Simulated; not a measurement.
# B2H (quartet): PBE, r2SCAN, PBE0, B3LYP, r2SCAN0, wB97X-V over vertical spin and charge gaps and displaced geometries, cc-pVTZ

Aim: run B2H (quartet) with these functionals over vertical spin and charge gaps and displaced geometries, and hold them against the top wave-function level at the same points.

The runs use an electronic-structure code, Gaussian basis; cc-pVTZ, all electrons in the functionals.

Plan: PBE, r2SCAN, PBE0, B3LYP, r2SCAN0, wB97X-V, at charge 0, quartet; charge 0, doublet; charge 0, sextet; charge 1, triplet; charge 1, quintet; displaced geometry v1; displaced geometry v2 (not every functional at every point).

22 further runs of the same task are left out: 4 for a known fault of the program, 5 that didn't finish, 13 set aside as unsound or not needed.

### 1 The system

The geometry is a PBE0/def2-TZVP stationary point (not a proven minimum).

3 atoms, charge 0, spin multiplicity 4.

Atoms are counted from 1 here; the program's logs count them from 0.

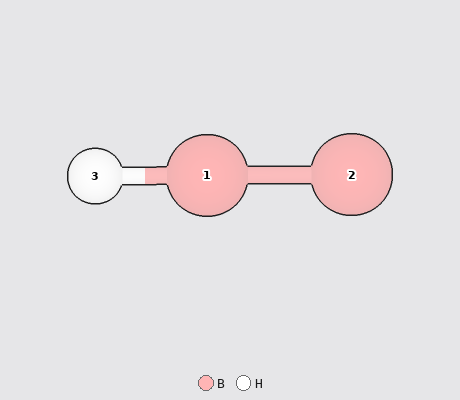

The geometry (boron pink, hydrogen white); atoms are numbered from 1 in the order of the file.

No dispersion term is added; wB97X-V holds VV10 nonlocal correlation. B3LYP takes the VWN-RPA correlation.

The geometry shown and the zero of energy belong to the point charge 0, quartet. The yardstick, UCCSDT(Q), and other wave-function levels (R restricted, U unrestricted, valence and pair active spaces) come from earlier runs.

### 2 PBE, charge 0, quartet

File in.yaml:

```yaml
crystal:
  periodic: [false, false, false]
  atoms:
    - {symbol: B, position_ang: [0.000000, 0.000000, 0.114060]}
    - {symbol: B, position_ang: [0.000000, 0.000000, -1.406367]}
    - {symbol: H, position_ang: [0.000000, 0.000000, 1.292307]}
basis:
  gaussian: {orbitals: cc-pVTZ}
magnetization: {spin_polarized: true, initial_magnetization: 3}
hamiltonian: {xc: {name: PBE}}
output: {orbitals: {seedname: orbitals}}
```

Command:

```sh
$ dft run in.yaml --threads 1 --pin off --events-out ev --progress --plain --max-ram 2393MiB
```

Standard output:

```text
Functional definition: PBE
  name "PBE"
  cite "Perdew, Burke & Ernzerhof, Phys. Rev. Lett. 77, 3865 (1996) doi:10.1103/PhysRevLett.77.3865"
  parent pbe
  parameter kappa = 0.804
  parameter beta = 0.06672455060314922
  exchange = pbe_x(kappa = kappa, mu = beta*pi^2/3)
  correlation = pbe_c(beta = beta)
484 factors; their error is unknown
mean field evaluation 1: about -1359.0408 eV, gradient 1.7e1 eV
mean field evaluation 2: about -1357.1867 eV, gradient 2.1e1 eV
mean field evaluation 4: about -1361.0861 eV, gradient 1.2e0 eV
mean field evaluation 8: about -1361.0835 eV, gradient 2.7e-2 eV
mean field -1361.08354305 eV, -50.0188976316 hartree, gradient 1.7e-5 eV, S^2 3.752681; 0 other end points of the search recorded, 0 dependent functions left out
reference -1361.08357872 eV, -50.0188989423 hartree; 7, 4 occupied and 67, 70 virtual orbitals, 484 factors
Total energy: -1361.08357872 eV, -50.0188989423 hartree
```

It took 0.54 s on 1 thread of Intel Xeon 6975P-C, shared host.

From the report: ⟨S²⟩ of the determinant 3.753 (pure quartet: 3.75).

### 3 PBE, charge 0, doublet

Edit in.yaml of step 2 so:

```diff
@@ -8,3 +8,3 @@
   gaussian: {orbitals: cc-pVTZ}
-magnetization: {spin_polarized: true, initial_magnetization: 3}
+magnetization: {spin_polarized: true, initial_magnetization: 1}
 hamiltonian: {xc: {name: PBE}}
```

The command is unchanged.

Standard output, shortened:

```text
Functional definition: PBE
  name "PBE"
  cite "Perdew, Burke & Ernzerhof, Phys. Rev. Lett. 77, 3865 (1996) doi:10.1103/PhysRevLett.77.3865"
  parent pbe
[...]
484 factors; their error is unknown
[...]
mean field -1360.53196042 eV, -49.9986273438 hartree, gradient 1.2e-5 eV, S^2 1.755525; 12 other end points of the search recorded, 0 dependent functions left out
reference -1360.53199282 eV, -49.9986285343 hartree; 6, 5 occupied and 68, 69 virtual orbitals, 484 factors
Total energy: -1360.53199282 eV, -49.9986285343 hartree
```

Run time: 4.5 s. Hardware: 1 thread of Intel Xeon 6975P-C, shared host.

From the report: ⟨S²⟩ of the determinant 1.756 (pure doublet: 0.75). The determinant is far from a pure spin state, so its energy mixes those of several spin states (harmless only where they are near-degenerate, as at dissociation).

From charge 0, quartet: +53.2 kJ/mol.

### 4 PBE, charge 0, sextet

Edit in.yaml of step 3 so:

```diff
@@ -8,3 +8,3 @@
   gaussian: {orbitals: cc-pVTZ}
-magnetization: {spin_polarized: true, initial_magnetization: 1}
+magnetization: {spin_polarized: true, initial_magnetization: 5}
 hamiltonian: {xc: {name: PBE}}
```

Launched as before.

Standard output, shortened:

```text
Functional definition: PBE
  name "PBE"
  cite "Perdew, Burke & Ernzerhof, Phys. Rev. Lett. 77, 3865 (1996) doi:10.1103/PhysRevLett.77.3865"
  parent pbe
[...]
484 factors; their error is unknown
[...]
mean field -1352.66007656 eV, -49.7093409478 hartree, gradient 2.1e-5 eV, S^2 8.750889; 1 other end points of the search recorded, 0 dependent functions left out
reference -1352.66011074 eV, -49.7093422039 hartree; 8, 3 occupied and 66, 71 virtual orbitals, 484 factors
Total energy: -1352.66011074 eV, -49.7093422039 hartree
```

It took 0.63 s on 1 thread of Intel Xeon 6975P-C, shared host.

From the report: ⟨S²⟩ of the determinant 8.751 (pure sextet: 8.75).

From charge 0, quartet: +812.7 kJ/mol.

### 5 PBE, charge 1, triplet

Edit in.yaml of step 4 so:

```diff
@@ -8,3 +8,4 @@
   gaussian: {orbitals: cc-pVTZ}
-magnetization: {spin_polarized: true, initial_magnetization: 5}
+total_charge: 1
+magnetization: {spin_polarized: true, initial_magnetization: 2}
 hamiltonian: {xc: {name: PBE}}
```

Launched as before.

Standard output, shortened:

```text
Functional definition: PBE
  name "PBE"
  cite "Perdew, Burke & Ernzerhof, Phys. Rev. Lett. 77, 3865 (1996) doi:10.1103/PhysRevLett.77.3865"
  parent pbe
[...]
484 factors; their error is unknown
[...]
mean field -1351.30873112 eV, -49.6596799186 hartree, gradient 1.5e-5 eV, S^2 2.001867; 6 other end points of the search recorded, 0 dependent functions left out
reference -1351.30876692 eV, -49.6596812343 hartree; 6, 4 occupied and 68, 70 virtual orbitals, 484 factors
Total energy: -1351.30876692 eV, -49.6596812343 hartree
```

Run time: 1.9 s. Hardware: 1 thread of Intel Xeon 6975P-C, shared host.

From the report: ⟨S²⟩ of the determinant 2.002 (pure triplet: 2.00).

From charge 0, quartet: +943.1 kJ/mol.

### 6 PBE, charge 1, quintet

Edit in.yaml of step 5 so:

```diff
@@ -9,3 +9,3 @@
 total_charge: 1
-magnetization: {spin_polarized: true, initial_magnetization: 2}
+magnetization: {spin_polarized: true, initial_magnetization: 4}
 hamiltonian: {xc: {name: PBE}}
```

The command is unchanged.

Standard output, shortened:

```text
Functional definition: PBE
  name "PBE"
  cite "Perdew, Burke & Ernzerhof, Phys. Rev. Lett. 77, 3865 (1996) doi:10.1103/PhysRevLett.77.3865"
  parent pbe
[...]
484 factors; their error is unknown
[...]
mean field -1347.12413551 eV, -49.5058988664 hartree, gradient 2.5e-5 eV, S^2 6.000680; 0 other end points of the search recorded, 0 dependent functions left out
reference -1347.12417459 eV, -49.5059003025 hartree; 7, 3 occupied and 67, 71 virtual orbitals, 484 factors
Total energy: -1347.12417459 eV, -49.5059003025 hartree
```

Wall time 0.84 s (1 thread of Intel Xeon 6975P-C, shared host).

From the report: ⟨S²⟩ of the determinant 6.001 (pure quintet: 6.00).

From charge 0, quartet: +1346.9 kJ/mol.

### 7 PBE, displaced geometry v1

File in.yaml:

```yaml
crystal:
  periodic: [false, false, false]
  atoms:
    - {symbol: B, position_ang: [-0.015433, -0.009008, 0.135700]}
    - {symbol: B, position_ang: [-0.016266, -0.025151, -1.395880]}
    - {symbol: H, position_ang: [0.031698, 0.034159, 1.260180]}
basis:
  gaussian: {orbitals: cc-pVTZ}
magnetization: {spin_polarized: true, initial_magnetization: 3}
hamiltonian: {xc: {name: PBE}}
output: {orbitals: {seedname: orbitals}}
```

Same command.

Standard output, shortened:

```text
Functional definition: PBE
  name "PBE"
  cite "Perdew, Burke & Ernzerhof, Phys. Rev. Lett. 77, 3865 (1996) doi:10.1103/PhysRevLett.77.3865"
  parent pbe
[...]
484 factors; their error is unknown
[...]
mean field -1361.03929457 eV, -50.0172715298 hartree, gradient 2.2e-5 eV, S^2 3.752536; 0 other end points of the search recorded, 0 dependent functions left out
reference -1361.03933029 eV, -50.0172728425 hartree; 7, 4 occupied and 67, 70 virtual orbitals, 484 factors
Total energy: -1361.03933029 eV, -50.0172728425 hartree
```

It took 0.57 s on 1 thread of Intel Xeon 6975P-C, shared host.

From the report: ⟨S²⟩ of the determinant 3.753 (pure quartet: 3.75).

From charge 0, quartet: +4.3 kJ/mol.

### 8 PBE, displaced geometry v2

File in.yaml:

```yaml
crystal:
  periodic: [false, false, false]
  atoms:
    - {symbol: B, position_ang: [0.084376, 0.005225, 0.109058]}
    - {symbol: B, position_ang: [-0.080498, 0.013599, -1.399776]}
    - {symbol: H, position_ang: [-0.003878, -0.018825, 1.290718]}
basis:
  gaussian: {orbitals: cc-pVTZ}
magnetization: {spin_polarized: true, initial_magnetization: 3}
hamiltonian: {xc: {name: PBE}}
output: {orbitals: {seedname: orbitals}}
```

Same command.

Standard output, shortened:

```text
Functional definition: PBE
  name "PBE"
  cite "Perdew, Burke & Ernzerhof, Phys. Rev. Lett. 77, 3865 (1996) doi:10.1103/PhysRevLett.77.3865"
  parent pbe
[...]
484 factors; their error is unknown
[...]
mean field -1361.05960048 eV, -50.0180177585 hartree, gradient 1.6e-5 eV, S^2 3.752821; 0 other end points of the search recorded, 0 dependent functions left out
reference -1361.05963599 eV, -50.0180190634 hartree; 7, 4 occupied and 67, 70 virtual orbitals, 484 factors
Total energy: -1361.05963599 eV, -50.0180190634 hartree
```

Wall time 0.57 s (1 thread of Intel Xeon 6975P-C, shared host).

From the report: ⟨S²⟩ of the determinant 3.753 (pure quartet: 3.75).

From charge 0, quartet: +2.3 kJ/mol.

### 9 r2SCAN, charge 0, quartet

File in.yaml:

```yaml
crystal:
  periodic: [false, false, false]
  atoms:
    - {symbol: B, position_ang: [0.000000, 0.000000, 0.114060]}
    - {symbol: B, position_ang: [0.000000, 0.000000, -1.406367]}
    - {symbol: H, position_ang: [0.000000, 0.000000, 1.292307]}
basis:
  gaussian: {orbitals: cc-pVTZ}
magnetization: {spin_polarized: true, initial_magnetization: 3}
hamiltonian: {xc: {name: r2SCAN}}
```

Same command.

Standard output, shortened:

```text
Functional definition: r2SCAN
  name "r2SCAN"
  cite "Furness, Kaplan, Ning, Perdew & Sun, J. Phys. Chem. Lett. 11, 8208 (2020) doi:10.1021/acs.jpclett.0c02405"
  cite "Furness, Kaplan, Ning, Perdew & Sun, J. Phys. Chem. Lett. 11, 9248 (2020) doi:10.1021/acs.jpclett.0c03077"
  parent r2scan
[...]
484 factors; their error is unknown
[...]
mean field -1362.69882217 eV, -50.0782580443 hartree, gradient 2.9e-5 eV, S^2 3.755080; 0 other end points of the search recorded, 0 dependent functions left out
reference -1362.69883421 eV, -50.0782584867 hartree; 7, 4 occupied and 67, 70 virtual orbitals, 484 factors
Total energy: -1362.69883421 eV, -50.0782584867 hartree
```

Run time: 1.1 s. Hardware: 1 thread of Intel Xeon 6975P-C, shared host.

From the report: ⟨S²⟩ of the determinant 3.755 (pure quartet: 3.75).

### 10 r2SCAN, charge 0, doublet

Edit in.yaml of step 9 so:

```diff
@@ -8,3 +8,4 @@
   gaussian: {orbitals: cc-pVTZ}
-magnetization: {spin_polarized: true, initial_magnetization: 3}
+magnetization: {spin_polarized: true, initial_magnetization: 1}
 hamiltonian: {xc: {name: r2SCAN}}
+output: {forces: true}
```

The command is unchanged.

Standard output:

```text
Functional definition: r2SCAN
  name "r2SCAN"
  cite "Furness, Kaplan, Ning, Perdew & Sun, J. Phys. Chem. Lett. 11, 8208 (2020) doi:10.1021/acs.jpclett.0c02405"
  cite "Furness, Kaplan, Ning, Perdew & Sun, J. Phys. Chem. Lett. 11, 9248 (2020) doi:10.1021/acs.jpclett.0c03077"
  parent r2scan
  parameter k0 = 0.174
  parameter k1 = 0.065
  parameter a1 = 4.9479
  exchange = r2scan_x(k0 = k0, k1 = k1, a1 = a1)
  correlation = r2scan_c
484 factors; their error is unknown
mean field evaluation 1: about -1354.9117 eV, gradient 2.5e1 eV
mean field evaluation 2: about -1341.4159 eV, gradient 4.4e1 eV
mean field evaluation 4: about -1362.0768 eV, gradient 3.9e0 eV
mean field evaluation 8: about -1362.2186 eV, gradient 2.2e-1 eV
mean field evaluation 16: about -1362.2188 eV, gradient 5.7e-5 eV
mean field evaluation 32: about -1361.9874 eV, gradient 2.8e-3 eV
mean field evaluation 64: about -1362.2188 eV, gradient 5.0e-6 eV
mean field -1362.21876624 eV, -50.0606163144 hartree, gradient 2.3e-5 eV, S^2 1.761569; 9 other end points of the search recorded, 0 dependent functions left out
the calculation of the forces begins
reference -1362.21877791 eV, -50.0606167433 hartree; 6, 5 occupied and 68, 69 virtual orbitals, 484 factors
Total energy: -1362.21877791 eV, -50.0606167433 hartree
Atom 0 at     0.000000     0.000000     0.114060 Å, force     0.000000     0.000000     0.287473 eV/Å
Atom 1 at     0.000000     0.000000    -1.406367 Å, force    -0.000000    -0.000000    -0.217067 eV/Å
Atom 2 at     0.000000     0.000000     1.292307 Å, force    -0.000000    -0.000000    -0.070406 eV/Å
Dipole moment:     0.000000     0.000000     0.077251 e Å
```

Wall time 6 s (1 thread of Intel Xeon 6975P-C, shared host).

From the report: ⟨S²⟩ of the determinant 1.762 (pure doublet: 0.75). The determinant is far from a pure spin state, so its energy mixes those of several spin states (harmless only where they are near-degenerate, as at dissociation).

From charge 0, quartet: +46.3 kJ/mol.

### 11 r2SCAN, charge 0, sextet

Edit in.yaml of step 10 so:

```diff
@@ -8,3 +8,3 @@
   gaussian: {orbitals: cc-pVTZ}
-magnetization: {spin_polarized: true, initial_magnetization: 1}
+magnetization: {spin_polarized: true, initial_magnetization: 5}
 hamiltonian: {xc: {name: r2SCAN}}
```

Same command.

Standard output:

```text
Functional definition: r2SCAN
  name "r2SCAN"
  cite "Furness, Kaplan, Ning, Perdew & Sun, J. Phys. Chem. Lett. 11, 8208 (2020) doi:10.1021/acs.jpclett.0c02405"
  cite "Furness, Kaplan, Ning, Perdew & Sun, J. Phys. Chem. Lett. 11, 9248 (2020) doi:10.1021/acs.jpclett.0c03077"
  parent r2scan
  parameter k0 = 0.174
  parameter k1 = 0.065
  parameter a1 = 4.9479
  exchange = r2scan_x(k0 = k0, k1 = k1, a1 = a1)
  correlation = r2scan_c
484 factors; their error is unknown
mean field evaluation 1: about -1352.5201 eV, gradient 1.5e1 eV
mean field evaluation 2: about -1349.5974 eV, gradient 2.4e1 eV
mean field evaluation 4: about -1354.2912 eV, gradient 3.4e0 eV
mean field evaluation 8: about -1354.3906 eV, gradient 3.0e-2 eV
mean field evaluation 16: about -1354.3797 eV, gradient 1.1e-5 eV
mean field -1354.37967752 eV, -49.7725351172 hartree, gradient 1.9e-5 eV, S^2 8.752029; 4 other end points of the search recorded, 0 dependent functions left out
the calculation of the forces begins
reference -1354.37968942 eV, -49.7725355548 hartree; 8, 3 occupied and 66, 71 virtual orbitals, 484 factors
Total energy: -1354.37968942 eV, -49.7725355548 hartree
Atom 0 at     0.000000     0.000000     0.114060 Å, force     0.000000    -0.000000     4.690179 eV/Å
Atom 1 at     0.000000     0.000000    -1.406367 Å, force    -0.000000     0.000000    -5.980482 eV/Å
Atom 2 at     0.000000     0.000000     1.292307 Å, force    -0.000000     0.000000     1.290302 eV/Å
Dipole moment:     0.000000     0.000000     0.343947 e Å
```

It took 1.6 s on 1 thread of Intel Xeon 6975P-C, shared host.

From the report: ⟨S²⟩ of the determinant 8.752 (pure sextet: 8.75).

From charge 0, quartet: +802.7 kJ/mol.

### 12 r2SCAN, charge 1, triplet

Edit in.yaml of step 11 so:

```diff
@@ -8,3 +8,4 @@
   gaussian: {orbitals: cc-pVTZ}
-magnetization: {spin_polarized: true, initial_magnetization: 5}
+total_charge: 1
+magnetization: {spin_polarized: true, initial_magnetization: 2}
 hamiltonian: {xc: {name: r2SCAN}}
```

Same command.

Standard output:

```text
Functional definition: r2SCAN
  name "r2SCAN"
  cite "Furness, Kaplan, Ning, Perdew & Sun, J. Phys. Chem. Lett. 11, 8208 (2020) doi:10.1021/acs.jpclett.0c02405"
  cite "Furness, Kaplan, Ning, Perdew & Sun, J. Phys. Chem. Lett. 11, 9248 (2020) doi:10.1021/acs.jpclett.0c03077"
  parent r2scan
  parameter k0 = 0.174
  parameter k1 = 0.065
  parameter a1 = 4.9479
  exchange = r2scan_x(k0 = k0, k1 = k1, a1 = a1)
  correlation = r2scan_c
484 factors; their error is unknown
mean field evaluation 1: about -1346.2281 eV, gradient 2.6e1 eV
mean field evaluation 2: about -1315.5316 eV, gradient 5.9e1 eV
mean field evaluation 4: about -1352.5070 eV, gradient 7.0e0 eV
mean field evaluation 8: about -1352.9574 eV, gradient 1.5e-1 eV
mean field evaluation 16: about -1352.9370 eV, gradient 1.3e-4 eV
mean field evaluation 32: about -1351.7319 eV, gradient 1.7e-4 eV
mean field evaluation 64: about -1351.8447 eV, gradient 1.1e0 eV
mean field -1352.93701426 eV, -49.7195182203 hartree, gradient 1.6e-5 eV, S^2 2.004119; 6 other end points of the search recorded, 0 dependent functions left out
the calculation of the forces begins
reference -1352.93702729 eV, -49.7195186992 hartree; 6, 4 occupied and 68, 70 virtual orbitals, 484 factors
Total energy: -1352.93702729 eV, -49.7195186992 hartree
Atom 0 at     0.000000     0.000000     0.114060 Å, force     0.000000     0.000000     3.656374 eV/Å
Atom 1 at     0.000000     0.000000    -1.406367 Å, force    -0.000000    -0.000000    -3.469644 eV/Å
Atom 2 at     0.000000     0.000000     1.292307 Å, force    -0.000000    -0.000000    -0.186730 eV/Å
Dipole moment:     0.000000     0.000000    -0.022288 e Å
```

It took 3.6 s on 1 thread of Intel Xeon 6975P-C, shared host.

From the report: ⟨S²⟩ of the determinant 2.004 (pure triplet: 2.00).

From charge 0, quartet: +941.9 kJ/mol.

### 13 r2SCAN, charge 1, quintet

Edit in.yaml of step 12 so:

```diff
@@ -9,3 +9,3 @@
 total_charge: 1
-magnetization: {spin_polarized: true, initial_magnetization: 2}
+magnetization: {spin_polarized: true, initial_magnetization: 4}
 hamiltonian: {xc: {name: r2SCAN}}
```

The command is unchanged.

Standard output:

```text
Functional definition: r2SCAN
  name "r2SCAN"
  cite "Furness, Kaplan, Ning, Perdew & Sun, J. Phys. Chem. Lett. 11, 8208 (2020) doi:10.1021/acs.jpclett.0c02405"
  cite "Furness, Kaplan, Ning, Perdew & Sun, J. Phys. Chem. Lett. 11, 9248 (2020) doi:10.1021/acs.jpclett.0c03077"
  parent r2scan
  parameter k0 = 0.174
  parameter k1 = 0.065
  parameter a1 = 4.9479
  exchange = r2scan_x(k0 = k0, k1 = k1, a1 = a1)
  correlation = r2scan_c
484 factors; their error is unknown
mean field evaluation 1: about -1346.4277 eV, gradient 1.8e1 eV
mean field evaluation 2: about -1344.0283 eV, gradient 2.4e1 eV
mean field evaluation 4: about -1348.6638 eV, gradient 3.5e0 eV
mean field evaluation 8: about -1348.7831 eV, gradient 2.6e-2 eV
mean field evaluation 16: about -1348.7704 eV, gradient 1.1e-4 eV
mean field -1348.77044570 eV, -49.5663996501 hartree, gradient 2.0e-5 eV, S^2 6.001656; 0 other end points of the search recorded, 0 dependent functions left out
the calculation of the forces begins
reference -1348.77045964 eV, -49.5664001621 hartree; 7, 3 occupied and 67, 71 virtual orbitals, 484 factors
Total energy: -1348.77045964 eV, -49.5664001621 hartree
Atom 0 at     0.000000     0.000000     0.114060 Å, force     0.000000    -0.000000    -0.526451 eV/Å
Atom 1 at     0.000000     0.000000    -1.406367 Å, force     0.000000     0.000000    -1.890225 eV/Å
Atom 2 at     0.000000     0.000000     1.292307 Å, force    -0.000000    -0.000000     2.416676 eV/Å
Dipole moment:     0.000000     0.000000     0.340274 e Å
```

It took 1.9 s on 1 thread of Intel Xeon 6975P-C, shared host.

From the report: ⟨S²⟩ of the determinant 6.002 (pure quintet: 6.00).

From charge 0, quartet: +1343.9 kJ/mol.

### 14 r2SCAN, displaced geometry v1

File in.yaml:

```yaml
crystal:
  periodic: [false, false, false]
  atoms:
    - {symbol: B, position_ang: [-0.015433, -0.009008, 0.135700]}
    - {symbol: B, position_ang: [-0.016266, -0.025151, -1.395880]}
    - {symbol: H, position_ang: [0.031698, 0.034159, 1.260180]}
basis:
  gaussian: {orbitals: cc-pVTZ}
magnetization: {spin_polarized: true, initial_magnetization: 3}
hamiltonian: {xc: {name: r2SCAN}}
```

Launched as before.

Standard output, shortened:

```text
Functional definition: r2SCAN
  name "r2SCAN"
  cite "Furness, Kaplan, Ning, Perdew & Sun, J. Phys. Chem. Lett. 11, 8208 (2020) doi:10.1021/acs.jpclett.0c02405"
  cite "Furness, Kaplan, Ning, Perdew & Sun, J. Phys. Chem. Lett. 11, 9248 (2020) doi:10.1021/acs.jpclett.0c03077"
  parent r2scan
[...]
484 factors; their error is unknown
[...]
mean field -1362.66044521 eV, -50.0768477170 hartree, gradient 2.1e-5 eV, S^2 3.754809; 0 other end points of the search recorded, 0 dependent functions left out
reference -1362.66045727 eV, -50.0768481603 hartree; 7, 4 occupied and 67, 70 virtual orbitals, 484 factors
Total energy: -1362.66045727 eV, -50.0768481603 hartree
```

Run time: 1.2 s. Hardware: 1 thread of Intel Xeon 6975P-C, shared host.

From the report: ⟨S²⟩ of the determinant 3.755 (pure quartet: 3.75).

From charge 0, quartet: +3.7 kJ/mol.

### 15 r2SCAN, displaced geometry v2

File in.yaml:

```yaml
crystal:
  periodic: [false, false, false]
  atoms:
    - {symbol: B, position_ang: [0.084376, 0.005225, 0.109058]}
    - {symbol: B, position_ang: [-0.080498, 0.013599, -1.399776]}
    - {symbol: H, position_ang: [-0.003878, -0.018825, 1.290718]}
basis:
  gaussian: {orbitals: cc-pVTZ}
magnetization: {spin_polarized: true, initial_magnetization: 3}
hamiltonian: {xc: {name: r2SCAN}}
```

The command is unchanged.

Standard output, shortened:

```text
Functional definition: r2SCAN
  name "r2SCAN"
  cite "Furness, Kaplan, Ning, Perdew & Sun, J. Phys. Chem. Lett. 11, 8208 (2020) doi:10.1021/acs.jpclett.0c02405"
  cite "Furness, Kaplan, Ning, Perdew & Sun, J. Phys. Chem. Lett. 11, 9248 (2020) doi:10.1021/acs.jpclett.0c03077"
  parent r2scan
[...]
484 factors; their error is unknown
[...]
mean field -1362.67389703 eV, -50.0773420623 hartree, gradient 2.3e-5 eV, S^2 3.755379; 0 other end points of the search recorded, 0 dependent functions left out
reference -1362.67390907 eV, -50.0773425048 hartree; 7, 4 occupied and 67, 70 virtual orbitals, 484 factors
Total energy: -1362.67390907 eV, -50.0773425048 hartree
```

Wall time 1.4 s (1 thread of Intel Xeon 6975P-C, shared host).

From the report: ⟨S²⟩ of the determinant 3.755 (pure quartet: 3.75).

From charge 0, quartet: +2.4 kJ/mol.

(Continued in part 2 of 3.)
